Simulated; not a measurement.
# V_Zn (+1) in a 72-atom cell of ZnO (P6_3mc)

Wanted: the geometry of V_Zn at charge +1 in ZnO (P6_3mc), and the states that it brings. We take a cell of 72 host atoms with 1 Zn taken out.

Program: an electronic-structure code. Level of theory: plane-wave PAW DFT, r2SCAN; relaxation and single points of a defect supercell at fixed charge in a uniform background. Results are calculated unless marked as measured.

**1. The starting structure**

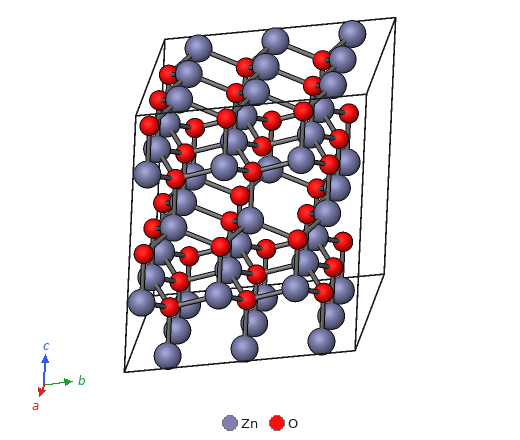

The starting structure, seen slightly off an axis (zinc blue, oxygen red). Some periodic images of atoms are drawn too.

The cell holds 71 atoms: 35 Zn and 36 O. Cell: a = 9.705 Å, b = 9.705 Å, c = 10.424 Å, α = 90.0°, β = 90.0°, γ = 120.0°. It derives from ZnO (space group P6_3mc). Nearest the centre at fractional (0.444, 0.556, 0.500): O11 at 1.97 Å, O42 at 1.97 Å, O35 at 1.97 Å, O39 at 1.98 Å, Zn13 at 3.21 Å, Zn44 at 3.21 Å, Zn37 at 3.21 Å, Zn9 at 3.21 Å. The cell carries charge +1.

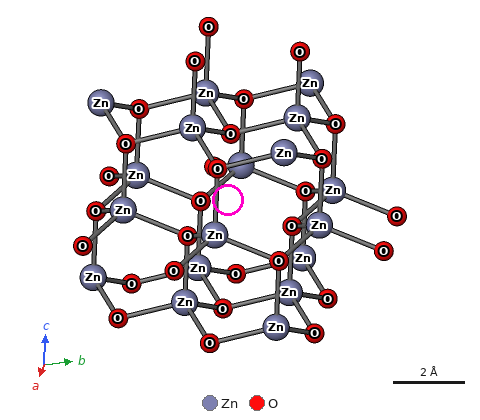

The atoms within 5 Å of the centre. A ring marks the centre wherever it is empty.

Coordinates:

```xyz
71
Lattice="9.7047 0.0000 0.0000 -4.8523 8.4045 0.0000 0.0000 0.0000 10.4244" Properties=species:S:1:pos:R:3 pbc="T T T"
Zn    1.6174    0.9338    2.6083
Zn    0.0000    1.8677    0.0022
O     1.6174    0.9338    4.5862
O     0.0000    1.8677    1.9801
Zn    1.6174    0.9338    7.8205
Zn    0.0000    1.8677    5.2144
O     1.6174    0.9338    9.7984
O     0.0000    1.8677    7.1923
Zn    0.0000    3.7353    2.6083
Zn   -1.6174    4.6692    0.0022
O     0.0000    3.7353    4.5862
O    -1.6174    4.6692    1.9801
Zn    0.0000    3.7353    7.8205
Zn   -1.6174    4.6692    5.2144
O     0.0000    3.7353    9.7984
O    -1.6174    4.6692    7.1923
Zn   -1.6174    6.5368    2.6083
Zn   -3.2349    7.4707    0.0022
O    -1.6174    6.5368    4.5862
O    -3.2349    7.4707    1.9801
Zn   -1.6174    6.5368    7.8205
Zn   -3.2349    7.4707    5.2144
O    -1.6174    6.5368    9.7984
O    -3.2349    7.4707    7.1923
Zn    4.8523    0.9338    2.6083
Zn    3.2349    1.8677    0.0022
O     4.8523    0.9338    4.5862
O     3.2349    1.8677    1.9801
Zn    4.8523    0.9338    7.8205
Zn    3.2349    1.8677    5.2144
O     4.8523    0.9338    9.7984
O     3.2349    1.8677    7.1923
Zn    3.2349    3.7353    2.6083
Zn    1.6174    4.6692    0.0022
O     3.2349    3.7353    4.5862
O     1.6174    4.6692    1.9801
Zn    3.2349    3.7353    7.8205
O     3.2349    3.7353    9.7984
O     1.6174    4.6692    7.1923
Zn    1.6174    6.5368    2.6083
Zn    0.0000    7.4707    0.0022
O     1.6174    6.5368    4.5862
O     0.0000    7.4707    1.9801
Zn    1.6174    6.5368    7.8205
Zn    0.0000    7.4707    5.2144
O     1.6174    6.5368    9.7984
O     0.0000    7.4707    7.1923
Zn    8.0872    0.9338    2.6083
Zn    6.4698    1.8677    0.0022
O     8.0872    0.9338    4.5862
O     6.4698    1.8677    1.9801
Zn    8.0872    0.9338    7.8205
Zn    6.4698    1.8677    5.2144
O     8.0872    0.9338    9.7984
O     6.4698    1.8677    7.1923
Zn    6.4698    3.7353    2.6083
Zn    4.8523    4.6692    0.0022
O     6.4698    3.7353    4.5862
O     4.8523    4.6692    1.9801
Zn    6.4698    3.7353    7.8205
Zn    4.8523    4.6692    5.2144
O     6.4698    3.7353    9.7984
O     4.8523    4.6692    7.1923
Zn    4.8523    6.5368    2.6083
Zn    3.2349    7.4707    0.0022
O     4.8523    6.5368    4.5862
O     3.2349    7.4707    1.9801
Zn    4.8523    6.5368    7.8205
Zn    3.2349    7.4707    5.2144
O     4.8523    6.5368    9.7984
O     3.2349    7.4707    7.1923
```

The host's dielectric constants go in as inputs: (5.30, 5.30, 5.34) for the electrons alone, (10.07, 10.07, 10.93) with the ions, from a response run on this crystal (DFPT, PBEsol) at that run's own cell.

The cell's shortest repeat is 9.7 Å.

Spin is on, and the cell's moment is fixed at 3 μB.

**2. Relaxation, r2SCAN**

Each atom starts 0.05 Å or so off its site in a random direction: a symmetric start keeps its symmetry, and would miss off-centre moves and Jahn–Teller distortions. Forces are taken at one point at (¼, ¼, ¼). The cell holds 1 electron fewer than the neutral one, with a uniform background that keeps it neutral on the whole. The moment is locked at 3 μB to get this spin state; other moments, where tried, are runs of their own.

qp1_M3.relax/input.yaml reads:

```yaml
crystal:
  lattice:
    - [3.23489549, 0.0, 0.0]
    - [-1.61744775, 2.80150168, 0.0]
    - [0.0, 0.0, 5.2122085]
  atoms:
    - { symbol: Zn, position: [0.66666667, 0.33333333, 0.50041752] }
    - { symbol: Zn, position: [0.33333333, 0.66666667, 0.00041752] }
    - { symbol: O, position: [0.66666667, 0.33333333, 0.87989248] }
    - { symbol: O, position: [0.33333333, 0.66666667, 0.37989248] }
  supercell: [3, 3, 2]
  defects: [{ vacancy: 37 }]
total_charge: 1
basis:
  ecutwfc: 500
  xc_grid: 2
hamiltonian:
  xc: r2scan
  pseudopotentials: { kind: paw, paw: { folder: soft_1 } }
kpoints:
  mp_grid: { grid: [1, 1, 1], shift: [0.25, 0.25, 0.25] }
magnetization:
  spin_polarized: true
  initial_magnetization: 3
  spin_locking: { lock_magnetization: hard }
scf:
  occupations: { method: fixed }
  max_iter: 60
output:
  forces: true
  charged_corrections: { epsilon: [5.3, 5.3, 5.34], static_epsilon: [10.07, 10.07, 10.93] }
relax:
  f_tol: 0.02
  max_steps: 80
  random_displacement: { amplitude: 0.05, seed: 977 }
checkpoint:
  write: "../qp1_M3.relax.run"
  compress: false
  write_wavefunctions: true
  write_every: 100000
```

Run with:

```console
> dft run input.yaml --threads 4 --pin off --max-ram 15073MiB --backend cpu --events-out ev --progress --plain --runs-dir out
```

Numbers of over 12 decimals in the logs are rounded to 6 here.

What it wrote:

```text
[... repeated set-up lines and file paths are left out, and long positions are rounded to six places ...]
Warning: This run holds its total moment fixed (magnetization.spin_locking.lock_magnetization: hard) and mixes its density by anderson or broyden (scf.mixing.algorithm, typed or taken by auto). [...]
Engine: dft, aarch64-unknown-linux-gnu
Pseudopotentials: kind: paw
Pseudopotential: Zn, paw, valence charge 12, recommended cutoff 500 eV (meta_gga), soft_1/Zn.paw
Pseudopotential: O, paw, valence charge 6, recommended cutoff 500 eV (meta_gga), soft_1/O.paw
Functional definition: r2SCAN
  parameter k0 = 0.174
  parameter k1 = 0.065
  parameter a1 = 4.9479
  exchange = r2scan_x(k0 = k0, k1 = k1, a1 = a1)
  correlation = r2scan_c
Crystal: 71 atoms, lattice volume = 850.248 Å³
Basis set: ecut = 500 eV, 21561 PW (Γ), exchange–correlation on 144×144×160 points (8 copies of the dense FFT grid, shifted against one another)
Bands: 390, of which v1, the nominal top of the filled ones, is band 318 counted from 1 (317 counted from 0)
Symmetry: 1 space group operations
k-points: 1
Non-local potential: Zn, projectors of the file, l = 0: 2, l = 1: 2, l = 2: 3, l = 3: 1
Non-local potential: O, projectors of the file, l = 0: 2, l = 1: 2, l = 2: 1
PAW form: soft (Blöchl's): semilocal exchange-correlation on the pseudo side does not see the compensation charge
PAW frozen core: Zn, regenerated for the run's functional (the file was generated under x = pbe(κ = 0.804, μ = 0.219515), c = pbe(β = 0.066725))
PAW frozen core: O, regenerated for the run's functional (the file was generated under x = pbe(κ = 0.804, μ = 0.219515), c = pbe(β = 0.066725))
PAW one-centre angular grid: Zn, 590 points (default); XC on 160 Gauss nodes
PAW one-centre angular grid: O, 302 points (default); XC on 160 Gauss nodes
Initial density: superposition of atomic densities (chi_scale 0.1, normalization cell, long waves kept (reshape's long-wave potential 0.39 eV rms))
Starting moments: Σ|m| = 3 μB on 71 of 71 sites
Initial wavefunctions: pseudopotential atomic-orbital guess
Functional: x = r2scan, c = r2scan; τ floored in thin density (d = 2e-4 eV/Å³)
SCF iter   1: F=—  HF=-136913.221321 eV  |F-HF|=—  |Δ(HF+E_count)|=         —  Δρ=7.44e-2 (↑6.23e-2 ↓7.44e-2)  dr2=8.87e1  dr2_τ=5.07e-1  dr2_m=1.78e0  M=3.000 μB ∫|m|=3.230 μB  β_m=1.20  ethr=3.10e-3  ⟨swp⟩=5.0  Hψ=2856  notcnv=0  defer=136
preconditioner: auto → Resta (q_TF=auto, 2.599 Å⁻¹)  ε∞=5.7  [insulator: Δε(μ)=0.390 eV  Ē_g=14.781 eV  n_scr=242 (ndim 8)  ℏωp=32.1 eV  f_vac=0.007  ε∞_Penn≈5.7]
spin=Collinear: Resta preconditioning applied to the charge; magnetization (m = ρ↑ − ρ↓) channel mixes plain (no charge-response kernel on spin).
SCF iter   2: F=—  HF=-136894.486010 eV  |F-HF|=—  |Δ(HF+E_count)|=    1.87e1  Δρ=3.58e-2 (↑3.58e-2 ↓3.45e-2)  dr2=2.81e1  dr2_τ=1.07e-1  dr2_m=3.02e-2  M=3.000 μB ∫|m|=3.456 μB  β_m=1.20  ethr=3.10e-3  ⟨swp⟩=2.5  Hψ=1450  notcnv=0  defer=137  κ⁻¹=1.0e0(r=1)
SCF iter   3: F=—  HF=-136891.034548 eV  |F-HF|=—  |Δ(HF+E_count)|=    3.45e0  Δρ=1.29e-2 (↑1.05e-2 ↓1.29e-2)  dr2=3.75e0  dr2_τ=4.96e-2  dr2_m=1.32e-1  M=3.000 μB ∫|m|=3.540 μB  β_m=1.20  ethr=3.10e-3  ⟨swp⟩=2.5  Hψ=1354  notcnv=0  defer=138  κ⁻¹=4.1e-2(r=2)
SCF iter   4: F=—  HF=-136890.823657 eV  |F-HF|=—  |Δ(HF+E_count)|=   2.11e-1  Δρ=1.02e-2 (↑7.12e-3 ↓1.02e-2)  dr2=2.31e0  dr2_τ=2.14e-2  dr2_m=7.94e-2  M=3.000 μB ∫|m|=3.528 μB  β_m=1.20  ethr=5.91e-4  ⟨swp⟩=2.5  Hψ=1462  notcnv=0  defer=140  κ⁻¹=1.6e-2(r=3)
SCF iter   5: F=—  HF=-136890.845260 eV  |F-HF|=—  |Δ(HF+E_count)|=   2.16e-2  Δρ=5.37e-3 (↑5.37e-3 ↓5.04e-3)  dr2=8.35e-1  dr2_τ=9.16e-3  dr2_m=1.27e-2  M=3.000 μB ∫|m|=3.543 μB  β_m=1.20  ethr=3.63e-4  ⟨swp⟩=2.0  Hψ=1219  notcnv=0  defer=140  κ⁻¹=1.5e-2(r=4)
SCF iter   6: F=—  HF=-136891.067824 eV  |F-HF|=—  |Δ(HF+E_count)|=   2.23e-1  Δρ=6.00e-3 (↑3.57e-3 ↓6.00e-3)  dr2=5.21e-1  dr2_τ=1.05e-2  dr2_m=5.38e-2  M=3.000 μB ∫|m|=3.562 μB  β_m=1.20  ethr=1.31e-4  ⟨swp⟩=2.0  Hψ=1215  notcnv=0  defer=141  κ⁻¹=3.5e-3(r=5)
SCF iter   7: F=—  HF=-136891.189151 eV  |F-HF|=—  |Δ(HF+E_count)|=   1.21e-1  Δρ=3.65e-3 (↑2.92e-3 ↓3.65e-3)  dr2=1.99e-1  dr2_τ=2.94e-3  dr2_m=1.27e-2  M=3.000 μB ∫|m|=3.567 μB  β_m=1.20  ethr=8.21e-5  ⟨swp⟩=2.0  Hψ=1230  notcnv=0  defer=140  κ⁻¹=1.1e-3(r=6)
SCF iter   8: F=—  HF=-136891.254347 eV  |F-HF|=—  |Δ(HF+E_count)|=   6.52e-2  Δρ=2.86e-3 (↑1.87e-3 ↓2.86e-3)  dr2=1.11e-1  dr2_τ=1.90e-3  dr2_m=1.01e-2  M=3.000 μB ∫|m|=3.571 μB  β_m=1.20  ethr=3.14e-5  ⟨swp⟩=2.5  Hψ=1253  notcnv=0  defer=141  κ⁻¹=4.9e-4(r=7)
SCF iter   9: F=—  HF=-136891.270048 eV  |F-HF|=—  |Δ(HF+E_count)|=   1.57e-2  Δρ=2.73e-3 (↑1.08e-3 ↓2.73e-3)  dr2=9.76e-2  dr2_τ=1.70e-3  dr2_m=1.13e-2  M=3.000 μB ∫|m|=3.572 μB  β_m=1.20  ethr=1.74e-5  ⟨swp⟩=2.0  Hψ=1329  notcnv=0  defer=141  κ⁻¹=4.3e-4(r=8)
SCF iter  10: F=—  HF=-136891.264871 eV  |F-HF|=—  |Δ(HF+E_count)|=   5.18e-3  Δρ=1.22e-3 (↑3.80e-4 ↓1.22e-3)  dr2=2.55e-2  dr2_τ=3.31e-4  dr2_m=2.47e-3  M=3.000 μB ∫|m|=3.577 μB  β_m=1.20  ethr=1.54e-5  ⟨swp⟩=2.0  Hψ=1236  notcnv=0  defer=141  κ⁻¹=1.6e-4(r=8)
SCF iter  11: F=—  HF=-136891.261124 eV  |F-HF|=—  |Δ(HF+E_count)|=   3.75e-3  Δρ=5.00e-4 (↑2.91e-4 ↓5.00e-4)  dr2=3.59e-3  dr2_τ=7.74e-5  dr2_m=3.97e-4  M=3.000 μB ∫|m|=3.579 μB  β_m=1.20  ethr=4.01e-6  ⟨swp⟩=2.0  Hψ=1225  notcnv=0  defer=141  κ⁻¹=1.2e-3(r=8)
SCF iter  12: F=—  HF=-136891.262720 eV  |F-HF|=—  |Δ(HF+E_count)|=   1.60e-3  Δρ=3.97e-4 (↑2.51e-4 ↓3.97e-4)  dr2=2.04e-3  dr2_τ=2.99e-5  dr2_m=1.47e-4  M=3.000 μB ∫|m|=3.579 μB  β_m=1.20  ethr=5.65e-7  ⟨swp⟩=2.0  Hψ=1341  notcnv=0  defer=136  κ⁻¹=1.4e-4(r=8)
SCF iter  13: F=—  HF=-136891.264114 eV  |F-HF|=—  |Δ(HF+E_count)|=   1.39e-3  Δρ=2.61e-4 (↑1.97e-4 ↓2.61e-4)  dr2=7.43e-4  dr2_τ=1.28e-5  dr2_m=4.99e-5  M=3.000 μB ∫|m|=3.579 μB  β_m=1.20  ethr=3.21e-7  ⟨swp⟩=2.0  Hψ=1236  notcnv=0  defer=140  κ⁻¹=1.7e-4(r=8)
SCF iter  14: F=—  HF=-136891.265123 eV  |F-HF|=—  |Δ(HF+E_count)|=   1.01e-3  Δρ=2.02e-4 (↑1.48e-4 ↓2.02e-4)  dr2=6.02e-4  dr2_τ=8.70e-6  dr2_m=4.23e-5  M=3.000 μB ∫|m|=3.579 μB  β_m=1.20  ethr=1.17e-7  ⟨swp⟩=2.0  Hψ=1236  notcnv=0  defer=141  κ⁻¹=1.2e-4(r=8)
SCF iter  15: F=—  HF=-136891.266041 eV  |F-HF|=—  |Δ(HF+E_count)|=   9.18e-4  Δρ=1.65e-4 (↑8.45e-5 ↓1.65e-4)  dr2=3.77e-4  dr2_τ=4.63e-6  dr2_m=3.70e-5  M=3.000 μB ∫|m|=3.578 μB  β_m=1.20  ethr=9.48e-8  ⟨swp⟩=2.0  Hψ=1234  notcnv=0  defer=141  κ⁻¹=8.0e-5(r=8)
[...]
SCF iter   8: F=—  HF=-136892.631319 eV  |F-HF|=—  |Δ(HF+E_count)|=   6.48e-7  Δρ=1.53e-5 (↑7.13e-6 ↓1.53e-5)  dr2=3.55e-6  dr2_τ=6.25e-8  dr2_m=3.93e-7  M=3.000 μB ∫|m|=3.606 μB  β_m=1.20  ethr=1.70e-9  ⟨swp⟩=2.0  Hψ=1247  notcnv=0  defer=135  κ⁻¹=2.8e-4(r=7)
SCF iter   9: F=—  HF=-136892.631320 eV  |F-HF|=—  |Δ(HF+E_count)|=   3.86e-7  Δρ=8.19e-6 (↑5.15e-6 ↓8.19e-6)  dr2=1.27e-6  dr2_τ=1.73e-8  dr2_m=8.95e-8  M=3.000 μB ∫|m|=3.606 μB  β_m=1.20  ethr=5.59e-10  ⟨swp⟩=2.0  Hψ=1218  notcnv=0  defer=135  κ⁻¹=1.2e-4(r=8)
SCF iter  10: F=—  HF=-136892.631320 eV  |F-HF|=—  |Δ(HF+E_count)|=   1.35e-7  Δρ=6.65e-6 (↑3.70e-6 ↓6.65e-6)  dr2=8.82e-7  dr2_τ=1.12e-8  dr2_m=6.07e-8  M=3.000 μB ∫|m|=3.606 μB  β_m=1.20  ethr=2.00e-10  ⟨swp⟩=2.0  Hψ=1242  notcnv=0  defer=135  κ⁻¹=2.1e-4(r=8)
SCF iter  11: F=—  HF=-136892.631320 eV  |F-HF|=—  |Δ(HF+E_count)|=   1.05e-7  Δρ=5.46e-6 (↑2.13e-6 ↓5.46e-6)  dr2=4.18e-7  dr2_τ=7.86e-9  dr2_m=5.73e-8  M=3.000 μB ∫|m|=3.606 μB  β_m=1.20  ethr=1.39e-10  ⟨swp⟩=2.0  Hψ=1243  notcnv=0  defer=135  κ⁻¹=1.4e-4(r=8)
SCF iter  12: F=—  HF=-136892.631320 eV  |F-HF|=—  |Δ(HF+E_count)|=   1.50e-8  Δρ=2.46e-6 (↑1.14e-6 ↓2.46e-6)  dr2=9.69e-8  dr2_τ=1.64e-9  dr2_m=1.11e-8  M=3.000 μB ∫|m|=3.606 μB  β_m=1.20  ethr=1.57e-11  ⟨swp⟩=2.0  Hψ=2338  notcnv=0  κ⁻¹=1.2e-4(r=8)
SCF iter  13: F=-136892.631320 eV  HF=-136892.631320 eV  |F-HF|=8.21e-9  |Δ(HF+E_count)|=   1.57e-9  Δρ=7.33e-7 (↑5.87e-7 ↓7.33e-7)  dr2=8.37e-9  dr2_τ=1.09e-10  dr2_m=3.54e-10  M=3.000 μB ∫|m|=3.606 μB  ethr=1.53e-11  ⟨swp⟩=3.0  Hψ=1988  notcnv=0
SCF 6 converged in 13 iterations: F = -136892.631320 eV  dr2 = 8.37e-9
relax step   6: F+E_penalty+E_count = -136892.63132001 eV  Δ(F+E_penalty+E_count) = -1.262e-4 eV  max|allowed force component| = 1.291e-2 eV/Å  Δτ_max = 0.0054 Å  (13 SCF iters, accepted)
NSCF: frozen V_eff on 1 k-points
the band table was solved once a step of the walk had ended and its energy, with any forces and stress, was formed, with the checks that follow a solve (3052 applications of the Hamiltonian). They found nothing against the state; [...]
iter 1 solved again at ethr=1.36e-12 eV; its pass at ethr=3.10e-3 eV (dr2=8.66e-9 eV) is discarded
SCF iter   1: F=—  HF=-136892.631320 eV  |F-HF|=—  |Δ(HF+E_count)|=         —  Δρ=7.34e-7 (↑5.85e-7 ↓7.34e-7)  dr2=8.37e-9  dr2_τ=1.09e-10  dr2_m=3.54e-10  M=3.000 μB ∫|m|=3.606 μB  β_m=1.20  ethr=1.36e-12  ⟨swp⟩=2.0  Hψ=2788  notcnv=0
SCF iter   2: F=-136892.631320 eV  HF=-136892.631320 eV  |F-HF|=4.19e-9  |Δ(HF+E_count)|=   5.27e-9  Δρ=5.76e-7 (↑4.67e-7 ↓5.76e-7)  dr2=5.97e-9  dr2_τ=4.46e-11  dr2_m=1.21e-10  M=3.000 μB ∫|m|=3.606 μB  ethr=1.32e-12  ⟨swp⟩=2.0  Hψ=1423  notcnv=0
SCF 7 converged in 2 iterations: F = -136892.631320 eV  dr2 = 5.97e-9
NSCF: frozen V_eff on 1 k-points
the band table was solved once a step of the walk had ended and its energy, with any forces and stress, was formed, with the checks that follow a solve (2203 applications of the Hamiltonian). They found nothing against the state; [...]
SCF converged after 2 iterations
Stability not checked: this state was not tested for a lower state beside it, because the mixer in use, unlike msr1, does not test its closes by its own steps (another_mixer; see scf.mixing.algorithm and scf.lower_state_search)
Magnetization: 3.0000 μB (319.0000 up, 316.0000 down)
Absolute magnetization: 3.6197 μB (∫|ρ↑−ρ↓|, with the PAW one-centre terms)
Spin contamination: 0.0146 ħ² per cell (⟨S²⟩ above its minimum at these occupations)
Per-site moments (μB) at R_I (Å): [(0.010401, 0.812244), (0.012792, 0.812045), (0.029369, 0.810564), [... 68 left out ...]
Free energy (F): -136892.631320 eV
Harris-Foulkes:  -136892.631320 eV  (|F-HF|=4.19e-9)
Internal energy: -136892.631320 eV  (E = F + TS)
E sigma→0 (E₀):  -136892.631320 eV
Fermi energy:    6.319949 (↑ 6.289194, ↓ 6.319949) eV
--- Per-component energies (eV) ---
  E_band       = 599.268002
  E_kinetic    = 11164.742712
  E_local      = -79802.592846  (includes V_loc(G=0)·N_el)
  E_nonlocal   = 30953.200645
  E_hartree    = 30183.637125
  E_xc         = -4963.445421
  E_vxc        = -5419.828706  (∫ρ·V_xc dr)
  E_paw        = -73062.253840  (= ΣΔE_a)
  E_vpaw       = -16984.566138  (= ΣTr[D̂ρ^β])
  E_aug_tail   = 0.011648  (compensation charges beyond the density's cutoff)
  E_vtau       = 321.028677  (kinetic-family band-sum trace: ∫τ·v_τ [+ j·A + Jᵃ·Aᵃ] dr)
  E_ewald      = -51358.389873
  E_core_change = -7.541471  (= ΣΔE_core)
  E_smearing   = -0.000000  (= −TS)
  E_closure    = -0.000000  (closes the sum)
  E_deformation_potential = 13.852491  (in the stress; not in F)
  Σ components = -136892.631320   (vs F -136892.631320, Δ=0.00e0)
--- Forces (eV/Å), atoms counted from 1 ---
  atom   1  Zn    -0.00029784    -0.00160303     0.00126850
  atom   2  Zn    -0.00107619     0.00392266    -0.00012760
  [... 6 atoms left out ...]
  atom   9  Zn     0.00222793    -0.00098160     0.00552018
  [... 1 atom left out ...]
  atom  11  O      0.00303320     0.00413426    -0.01179492
  [... 1 atom left out ...]
  atom  13  Zn    -0.00014995     0.00035750    -0.00101041
  [... 19 atoms left out ...]
  atom  33  Zn    -0.00192527     0.00004556     0.00204830
  [... 1 atom left out ...]
  atom  35  O      0.01298512     0.00727640     0.00296208
  [... 1 atom left out ...]
  atom  37  Zn    -0.00109959     0.00129836    -0.00038385
  [... 1 atom left out ...]
  atom  39  O      0.00105143    -0.00874060    -0.00369631
  atom  40  Zn     0.00149646    -0.00046068     0.00377402
  [... 1 atom left out ...]
  atom  42  O     -0.00262306     0.00386615    -0.00688286
  [... 1 atom left out ...]
  atom  44  Zn    -0.00058023     0.00685464     0.00254840
  [... 27 atoms left out ...]
  max |Σ_I F_I| component: 6.53e-3 eV/Å
--- Charged-cell corrections in eV (Makov–Payne, q = +1.000 e, ε = [10.070, 10.070, 10.930]) ---
  F (periodic)     = -136892.631320  (uncorrected; the corrections below are reported, never added to it)
  E_corr1          = +0.209311  (monopole, q²α_M/2ε̄L, of the cell on which ε is isotropic)
  F Makov-Payne    = -136892.422009  (F + E_corr1; no measured alignment; for a localised charge, not one spread in a band: unchecked)
  no potential alignment in this run, which stands beside a crystal: run the host's input off dft write-host-input, and read the two finished runs by dft place-levels (neither reads a slab, a wire or a sheet, whose cell leaves a vacuum)
--- Band table (eV) ---
  k-point 0 ↑: bands = ["-12.4887", "-12.3820", "-12.3622", "-12.3049", [... 382 left out ...] "17.3755", "17.5166", "17.5351", "17.6402"]
  k-point 0 ↓: bands = ["-12.3912", "-12.2777", "-12.2537", "-12.2079", [... 382 left out ...] "17.4024", "17.5200", "17.5399", "17.6596"]
--- Relaxed structure (6 steps of the walk, 6 accepted, 0 SCFs on fresh bases) ---
  F+E_penalty+E_count = -136892.63132001 eV   max|allowed force component| = 1.291e-2 eV/Å
  atoms:
    - { symbol: Zn, position: [0.222213, 0.111467, 0.250336] }
    - { symbol: Zn, position: [0.109755, 0.221983, 0.000446] }
    [... 6 atoms left out ...]
    - { symbol: Zn, position: [0.224556, 0.445960, 0.252531] }
    [... 1 atom left out ...]
    - { symbol: O, position: [0.198859, 0.434044, 0.434561] }
    [... 1 atom left out ...]
    - { symbol: Zn, position: [0.222609, 0.444893, 0.747249] }
    [... 19 atoms left out ...]
    - { symbol: Zn, position: [0.553626, 0.445667, 0.251630] }
    [... 1 atom left out ...]
    - { symbol: O, position: [0.566125, 0.433130, 0.434052] }
    [... 1 atom left out ...]
    - { symbol: Zn, position: [0.554965, 0.444990, 0.747207] }
    [... 1 atom left out ...]
    - { symbol: O, position: [0.444035, 0.555624, 0.706512] }
    - { symbol: Zn, position: [0.552727, 0.773483, 0.252259] }
    [... 1 atom left out ...]
    - { symbol: O, position: [0.565739, 0.798955, 0.434255] }
    [... 1 atom left out ...]
    - { symbol: Zn, position: [0.554049, 0.776904, 0.748020] }
    [... 27 atoms left out ...]
```

It took 9.1 min on 4 threads of Arm Neoverse V2, shared host; peak memory 4.9 GiB.

[end of part 1 of 2]

[Logs are printed without paths, hosts, clocks, repeated set-up lines and the standing remarks that a program may print on its own settings, such as how far it seeks lower states.]

[Hosts, paths, dates, database ids (printed as entryN), source tags and the programs' standing remarks are cut or masked in the printed files.]

[A defect's name tells the site on which it was built; relaxed atoms can leave that site.]

[For some hosts the program warned that the k-mesh of the response run may be too coarse for force constants and the static dielectric constant; such warnings are not shown here.]
